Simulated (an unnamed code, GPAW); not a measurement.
**Accuracy in the optics of TiO2 (model structure)**

Settings are changed, step by step, from a base run on TiO2 (model structure). The cell was made here by substitution or stacking, whether or not such a phase is known. The cell is first relaxed with the unnamed code.

Program: GPAW 26.7.0. Level of theory: DFT, RPBE, plane-wave PAW (GPAW data sets), scalar-relativistic, RPA, optical limit. Results are calculated unless marked as measured.

### Step 1. Starting point

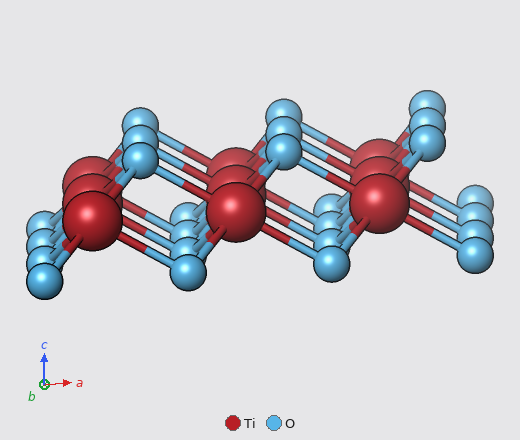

Start, viewed nearly edge on; titanium red, oxygen blue. 3×3×1 cells are drawn. Bonds to atoms that aren't drawn are left out. Some periodic images of atoms are drawn too.

The cell holds 3 atoms: 1 Ti and 2 O. Cell: a = 3.460 Å, b = 3.460 Å, c = 28.145 Å, α = 90.0°, β = 90.0°, γ = 60.0°. All Sn replaced by Ti in a single layer of SnO2. Vacuum lies along c. The height across the vacuum is the one that the program set for its solve, not the one typed.

### Step 2. Relaxation

Spectra hang on bond lengths, so the cell is first brought to its minimum.

This step: DFT, RPBE, plane-wave PAW, default files, scalar-relativistic, relaxation (unnamed code).

input.yaml reads:

```yaml
crystal:
  lattice:
    - [3.4597437834, -5.8e-09, 0.0]
    - [1.7298718967, 2.9962260041, 0.0]
    - [0.0, 0.0, 18.03074667]
  atoms:
    - { symbol: Ti, position: [0.3333333333, 0.3333333333, 0.5] }
    - { symbol: O, position: [0.0, 0.0, 0.43975917] }
    - { symbol: O, position: [0.6666666667, 0.6666666667, 0.56024083] }
  periodic: [true, true, false]
kpoints:
  mp_grid: { grid: [7, 7, 1] }
scf:
  occupations: { method: fermi_dirac, width: 0.05 }
hamiltonian:
  xc: rpbe
output:
  forces: true
  stress: true
relax:
  f_tol: 0.02
  max_steps: 50
  cell: {}
```

Run with:

```bash
$ dft run input.yaml --threads 1 --pin off --max-ram 4096MiB --backend cpu --events-out ev --progress --plain --runs-dir out
```

Numbers of over 12 decimals in the logs are rounded to 6 here.

Output:

```text
[...]
F+E_penalty+E_count = -3646.22702403 eV   max|allowed force component| = 3.450e-4 eV/Å   (the final SCF, on the basis selected at the relaxed cell)
  cell:  # Å, volume = 221.0782 Å³
    - [3.011681, -5.037323864896037e-9, 0]
    - [1.505841, 2.608192, 0]
    - [0, 0, 28.144749]
  atoms:
    - { symbol: Ti, position: [0.333333, 0.333333, 0.320322] }
    - { symbol: O, position: [-1.928868009186133e-19, 1.9667032380605086e-18, 0.285870] }
    - { symbol: O, position: [0.666667, 0.666667, 0.354773] }
[key lines of the parts left out:]
SCF converged after 6 iterations
Free energy (F): -3646.227024 eV
Fermi energy:    -6.780913 eV
P = ½ c Tr σ = -0.0140 N/m
```

Elapsed: 22 s, on 1 thread of Arm Neoverse V1, shared host; peak memory 0.43 GiB.

With the open boundary the program solves in a cell lengthened to 28.1 Å along the normal; volumes below are of that cell.

The steps of the relaxation:

```csv
step,energy less that of the first step (eV),largest force component (eV/Å),volume (Å³)
1,0.0000,2.8132,291.75
2,-1.2920,0.7787,277.79
3,-2.0330,0.7528,251.08
4,-2.4158,0.2757,225.46
5,-2.4287,0.0970,220.68
6,-2.4291,0.0004,221.61
7*,-2.4191,0.0001,221.61
8,-2.4196,0.0004,221.08
9*,-2.4192,0.0003,221.08
```

Relaxation steps marked * repeat the geometry before them on a plane-wave basis chosen anew for their cell, so energy and pressure can jump there.

Forces are held to the 12 operations that the run works with; a distortion that breaks them can't arise in this run.

```csv
cell as run,before,after,change
a (Å),3.460,3.012,-13.0 %
b (Å),3.460,3.012,-13.0 %
```

The atoms that moved most (Å, along periodic axes as changes of fractional coordinates times the final cell, across vacuum about the mean position):

```csv
atom,dx,dy,dz,length
O2,0.000,0.000,0.117,0.117
O3,0.000,0.000,-0.117,0.117
```

Final coordinates:

```cif
data_structure
_symmetry_space_group_name_H-M 'P 1'
_symmetry_Int_Tables_number 1
_cell_length_a 3.0117
_cell_length_b 3.0117
_cell_length_c 28.1447
_cell_angle_alpha 90.000
_cell_angle_beta 90.000
_cell_angle_gamma 60.000
_cell_volume 221.08
loop_
_atom_site_label
_atom_site_type_symbol
_atom_site_fract_x
_atom_site_fract_y
_atom_site_fract_z
_atom_site_occupancy
Ti1 Ti 0.33333 0.33333 0.32032 1
O2 O 0.00000 0.00000 0.28587 1
O3 O 0.66667 0.66667 0.35477 1
```

The relaxation ends with a largest force component of 3.4e-4 eV/Å.

### Step 3. Ground state

First the ground state: is it a metal or has it a gap?

This step: DFT, RPBE, plane-wave PAW (GPAW data sets), scalar-relativistic, ground state (GPAW 26.7.0).

The cell differs from the one that the last finished run ended in (c 28.145 → 18.031 Å).

gs.py reads:

```python
from ase import Atoms
from ase.dft.bandgap import bandgap
from gpaw import GPAW, PW, FermiDirac

atoms = Atoms(['Ti', 'O', 'O'],
              cell=[[3.011681122668, -0.000000005012, 0.000000000000],
                    [1.505840565674, 2.608192357822, 0.000000000000],
                    [0.000000000000, 0.000000000000, 18.030746670000]],
              scaled_positions=[[0.333333333333, 0.333333333333, 0.500000000000],
                                [1.000000000000, 0.000000000000, 0.446223923000],
                                [0.666666666667, 0.666666666667, 0.553776077000]],
              pbc=[True, True, False])
atoms.calc = GPAW(mode=PW(450), xc='RPBE', kpts={'size': (9, 9, 1), 'gamma': True},
                  occupations=FermiDirac(0.05), maxiter=150, txt='gs.txt')
print('energy (eV)', atoms.get_potential_energy())
print('Fermi level (eV)', atoms.calc.get_fermi_level())
print('valence electrons', atoms.calc.get_number_of_electrons())
print('gap (eV)', bandgap(atoms.calc, output=None)[0])
print('direct gap (eV)', bandgap(atoms.calc, direct=True, output=None)[0])
atoms.calc.write('gs.gpw')
```

Run with:

```bash
$ OMP_NUM_THREADS=1 python gs.py
```

Output:

```text
__  _  _
 | _ |_)|_||  |
 |__||  | ||/\| - 26.7.0

Versions:
  Python: 3.12.14
  ASE:    3.29.0
  Numpy:  2.5.5
  Scipy:  1.18.1
  Libxc:  7.0.0

Input parameters:
  mode=PW(ecut=450.000000),
  kpts=MonkhorstPack(size=(9, 9, 1), gamma=True),
  maxiter=150,
  occupations=Occupations(name='fermi-dirac', width=0.05, fixmagmom=False),
  xc=XC(name='RPBE')

Diagonalizing LCAO Hamiltonian
Converting LCAO to pw mode

[...]
|         17 |         1.957 |     0.000 |
|         18 |         2.433 |     0.000 |

Gap: 2.729 eV
Transition (v -> c):
  (s=0, k=5, n=11, [0.33, 0.22, 0.00]) -> (s=0, k=0, n=12, [0.00, 0.00, 0.00])
Direct/indirect transitions are different
Direct gap: 2.867 eV
Transition at: (s=0, k=0, n=11, [0.00, 0.00, 0.00])
vacuum-level: 2.946  # V

--- standard output ---
energy (eV) -22.853703
Fermi level (eV) -4.162449
valence electrons 24.0
gap (eV) 2.728938
direct gap (eV) 2.866576
[key lines of the parts left out:]
Converged in 14 steps
Free energy:     -22.853703
dipole moment: (-15.011900, -8.667125, 0.000004)  # |e|*Ang
```

This step gave:

| Quantity | Value |
| --- | --- |
| energy | -22.85 eV |
| Fermi energy | -4.162 eV |
| gap on the k-mesh | 2.729 eV |
| direct gap on the mesh | 2.867 eV |
| electrons | 24 |

There is a gap, 2.73 eV on this mesh (points off the mesh can give less), so no carriers' term is needed.

### Step 4. Bands for the response

The response needs many more empty bands than the density does.

This step: DFT, RPBE, plane-wave PAW (GPAW data sets), scalar-relativistic, bands at fixed density (GPAW 26.7.0).

nscf.py reads:

```python
from ase.dft.bandgap import bandgap
from gpaw import GPAW, FermiDirac

calc = GPAW('gs.gpw').fixed_density(kpts={'size': (24, 24, 1), 'gamma': True}, nbands=48, convergence={'bands': 42},
                                    occupations=FermiDirac(0.001), txt='nscf.txt')
print('gap (eV)', bandgap(calc, output=None)[0])
print('direct gap (eV)', bandgap(calc, direct=True, output=None)[0])
print('top band over the Fermi level (eV)', min(calc.get_eigenvalues(kpt=k)[41] for k in range(len(calc.get_ibz_k_points()))) - calc.get_fermi_level())
calc.write('full.gpw', mode='all')
```

Run with:

```bash
$ OMP_NUM_THREADS=1 python nscf.py
```

Output:

```text
Diagonalizing LCAO Hamiltonian
Converting LCAO to pw mode
convergence criteria:
- Maximum integral of absolute [eigenst]ate change: 4e-08 eV^2 / valence electron
maximum number of iterations: 150

SCF iterations
|iter     |      energy | eigst |  dens |
|iter:   1||             | +3.32 |       |
|iter:   2||             | +1.90 |       |
|iter:   3||             | +0.92 |       |
[...]
|iter:  13||             | -6.46 |       |
|iter:  14||             | -7.06 |       |
|iter:  15||             | -7.58c|       |
SCF steps: 15
  __  _  _
 | _ |_)|_||  |
 |__||  | ||/\| - 26.7.0

Versions:
  Python: 3.12.14
  ASE:    3.29.0
  Numpy:  2.5.5
  Scipy:  1.18.1
  Libxc:  7.0.0

Input parameters:
  mode=PW(ecut=450.000000),
  convergence={'bands': 42},
  gpts=array([15, 15, 90]),
  kpts=MonkhorstPack(size=(24, 24, 1), gamma=True),
  maxiter=150,
  nbands=48,
  occupations=Occupations(name='fermi-dirac', width=0.001, fixmagmom=False),
  parallel={},
  xc=XC(name='RPBE')

--- standard output ---
gap (eV) 2.686592
direct gap (eV) 2.866576
top band over the Fermi level (eV) 20.294177
```

Numbers from this step:

```
gap on the k-mesh : 2.687 eV
```

### Step 5. Dielectric function, RPA

Transitions between filled and empty bands, summed over the zone, give the optical response, so mesh, band count and broadening shape it.

The induced potential is part of this response.

This step: DFT, RPBE, plane-wave PAW (GPAW data sets), scalar-relativistic, RPA, optical limit (GPAW 26.7.0).

df.py reads:

```python
from gpaw.response.df import DielectricFunction

df = DielectricFunction('full.gpw', frequencies={'type': 'nonlinear', 'domega0': 0.03, 'omega2': 8},
                        ecut=80,
                        eta=0.1,
                        nbands=42,
                        truncation='2D',
                        txt='df.txt')
for direction in ['x', 'z']:
    df.get_polarizability(xc='RPA', direction=direction, filename=f'df_{direction}.csv')
```

Run with:

```bash
$ OMP_NUM_THREADS=1 python df.py
```

Output:

```text
Using integrator: PointIntegrator
NonLinearFrequencyDescriptor(from 0.000 to 85.358 eV, 526 points)
Nonperiodic BCs:  [False False  True]
Using integrator: PointIntegrator
NonLinearFrequencyDescriptor(from 0.000 to 85.358 eV, 526 points)
Nonperiodic BCs:  [False False  True]

Calculating chi0 body with:
    Ground state adapter containing:
    Number of spins: 1
    Number of kpoints: 576
    Number of irreducible kpoints: 61
    Number of completely occupied states: 12
    Number of partially occupied states: 12

    Linear response parametrization:
    q_c: [0.0, 0.0, 0.0]
[...]
Calculating chi0 optical extensions with:
    Ground state adapter containing:
    Number of spins: 1
    Number of kpoints: 576
    Number of irreducible kpoints: 61
    Number of completely occupied states: 12
    Number of partially occupied states: 12

    Linear response parametrization:
    Number of frequency points: 526
    Planewave cutoff: 80.0
    Number of bands: 42
    Number of planewaves: 231
    Broadening (eta): 0.1
Integrating chi0 head and wings.

Symmetries of q_c:
    Direct symmetries (Uq -> q): 6
    Indirect symmetries (TUq -> q): 6
In total 12 allowed symmetries.

61 groups of equivalent kpoints. 89.409722% reduction.

Integral kind: spectral function wings
```

Read-outs, printed or worked out from the files:

```
static polarisability along x : 1.970 Å
strongest absorbance peak     : 6.976 eV
peak absorbance               : 14.27 %
```

The absorbance of the free sheet, E ∥ x has structure finer than the step of the table below, so its rows give means over 1 eV, whole bins alone (the curve runs from 0 to 19.9 eV). Peaks (eV: height): 4.3: 9.18, 7.0: 14.3, 7.8: 11.3, 9.5: 5.85, 17.8: 5.12.

Values under the direct gap are tails of Lorentzian lines. Table of absorbance of the free sheet, E ∥ x by photon energy; means over each step:

| photon energy (eV) | absorbance of the free sheet, E ∥ x (%) |
| --- | --- |
| 1 | 0.0130 |
| 2 | 0.0901 |
| 3 | 2.13 |
| 4 | 5.93 |
| 5 | 7.02 |
| 6 | 10.1 |
| 7 | 12.0 |
| 8 | 7.53 |
| 9 | 4.38 |
| 10 | 2.55 |
| 11 | 1.19 |
| 12 | 1.41 |
| 13 | 1.99 |
| 14 | 2.50 |
| 15 | 3.46 |
| 16 | 3.66 |
| 17 | 4.13 |
| 18 | 4.76 |
| 19 | 4.55 |

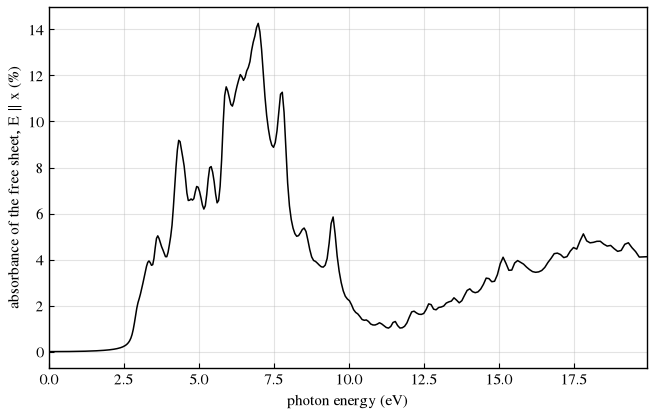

Absorbance of the free sheet, E ∥ x, plotted against photon energy.

### Step 6. Broadening, 0.02 eV

Only the lines' width or shape changes, not the transitions.

df.py, as its differences from that of step 5:

```diff
@@ -4,3 +4,3 @@
                         ecut=80,
-                        eta=0.1,
+                        eta=0.02,
                         nbands=42,
@@ -8,3 +8,3 @@
                         txt='df.txt')
-for direction in ['x', 'z']:
+for direction in ['x']:
     df.get_polarizability(xc='RPA', direction=direction, filename=f'df_{direction}.csv')
```

Run with:

```bash
$ OMP_NUM_THREADS=1 python df.py
```

Output:

```text
Using integrator: PointIntegrator
NonLinearFrequencyDescriptor(from 0.000 to 85.358 eV, 526 points)
Nonperiodic BCs:  [False False  True]
Using integrator: PointIntegrator
NonLinearFrequencyDescriptor(from 0.000 to 85.358 eV, 526 points)
Nonperiodic BCs:  [False False  True]

Calculating chi0 body with:
    Ground state adapter containing:
    Number of spins: 1
    Number of kpoints: 576
    Number of irreducible kpoints: 61
    Number of completely occupied states: 12
    Number of partially occupied states: 12

    Linear response parametrization:
    q_c: [0.0, 0.0, 0.0]
[...]
Calculating chi0 optical extensions with:
    Ground state adapter containing:
    Number of spins: 1
    Number of kpoints: 576
    Number of irreducible kpoints: 61
    Number of completely occupied states: 12
    Number of partially occupied states: 12

    Linear response parametrization:
    Number of frequency points: 526
    Planewave cutoff: 80.0
    Number of bands: 42
    Number of planewaves: 231
    Broadening (eta): 0.02
Integrating chi0 head and wings.

Symmetries of q_c:
    Direct symmetries (Uq -> q): 6
    Indirect symmetries (TUq -> q): 6
In total 12 allowed symmetries.

61 groups of equivalent kpoints. 89.409722% reduction.

Integral kind: spectral function wings
```

The sum runs over mesh points 0.10 Å⁻¹ apart with no interpolation, so peaks are partly noise of the mesh and static values carry its error.

The absorbance of the free sheet has structure finer than the step of the table below, so its rows give means over 1 eV, whole bins alone (the curve runs from 0 to 19.9 eV). Peaks (eV: height): base run 4.3: 9.18, 7.0: 14.3, 7.8: 11.3, 9.5: 5.85, 17.8: 5.12; broadening, 0.02 eV 4.3: 12.7, 5.4: 10.3, 5.9: 15.1, 6.4: 14.4, 7.0: 17.3, 7.8: 14.4, 9.5: 8.97.

The runs together. Table of absorbance of the free sheet by photon energy; means over each step:

| photon energy (eV) | base run (%) | broadening, 0.02 eV (%) |
| --- | --- | --- |
| 1 | 0.0130 | 0.00260 |
| 2 | 0.0901 | 0.0182 |
| 3 | 2.13 | 2.09 |
| 4 | 5.93 | 6.30 |
| 5 | 7.02 | 7.02 |
| 6 | 10.1 | 10.1 |
| 7 | 12.0 | 12.3 |
| 8 | 7.53 | 7.46 |
| 9 | 4.38 | 4.32 |
| 10 | 2.55 | 2.33 |
| 11 | 1.19 | 1.01 |
| 12 | 1.41 | 1.30 |
| 13 | 1.99 | 1.94 |
| 14 | 2.50 | 2.44 |
| 15 | 3.46 | 3.48 |
| 16 | 3.66 | 3.65 |
| 17 | 4.13 | 4.16 |
| 18 | 4.76 | 4.84 |
| 19 | 4.55 | 4.57 |

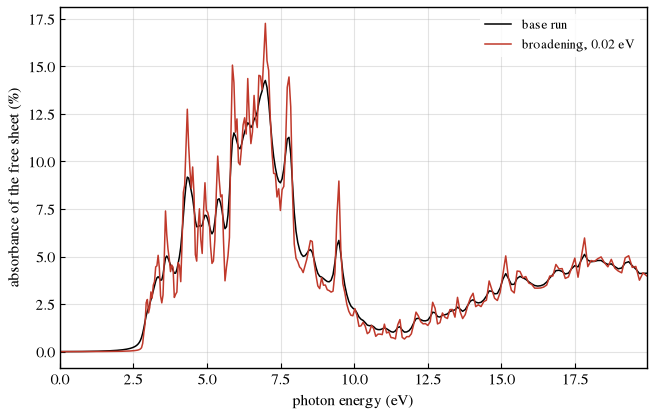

Absorbance of the free sheet against photon energy.

The static polarisability stays at 1.97 Å.

### Step 7. Local-field cutoff, 20 eV

The size of the dielectric matrix is changed.

df.py reads:

```python
from gpaw.response.df import DielectricFunction

df = DielectricFunction('full.gpw', frequencies={'type': 'nonlinear', 'domega0': 0.03, 'omega2': 8},
                        ecut=20,
                        eta=0.1,
                        nbands=42,
                        truncation='2D',
                        txt='df.txt')
for direction in ['z']:
    df.get_polarizability(xc='RPA', direction=direction, filename=f'df_{direction}.csv')
```

Run with:

```bash
$ OMP_NUM_THREADS=1 python df.py
```

Output:

```text
Using integrator: PointIntegrator
NonLinearFrequencyDescriptor(from 0.000 to 85.358 eV, 526 points)
Nonperiodic BCs:  [False False  True]
Using integrator: PointIntegrator
NonLinearFrequencyDescriptor(from 0.000 to 85.358 eV, 526 points)
Nonperiodic BCs:  [False False  True]

Calculating chi0 body with:
    Ground state adapter containing:
    Number of spins: 1
    Number of kpoints: 576
    Number of irreducible kpoints: 61
    Number of completely occupied states: 12
    Number of partially occupied states: 12

    Linear response parametrization:
    q_c: [0.0, 0.0, 0.0]
[...]
Calculating chi0 optical extensions with:
    Ground state adapter containing:
    Number of spins: 1
    Number of kpoints: 576
    Number of irreducible kpoints: 61
    Number of completely occupied states: 12
    Number of partially occupied states: 12

    Linear response parametrization:
    Number of frequency points: 526
    Planewave cutoff: 20.0
    Number of bands: 42
    Number of planewaves: 13
    Broadening (eta): 0.1
Integrating chi0 head and wings.

Symmetries of q_c:
    Direct symmetries (Uq -> q): 6
    Indirect symmetries (TUq -> q): 6
In total 12 allowed symmetries.

61 groups of equivalent kpoints. 89.409722% reduction.

Integral kind: spectral function wings
```

The local-field cutoff is low, so local fields may not be converged.

(Part 1 of 2 ends here.)

[Machine, clock and banner lines and Python warnings are left out of the logs.]

[Logs are printed without paths, hosts, clocks, repeated set-up lines and the standing remarks that a program may print on its own settings, such as how far it seeks lower states.]

[Hosts, paths, dates, database ids (printed as entryN), source tags and the programs' standing remarks are cut or masked in the printed files.]
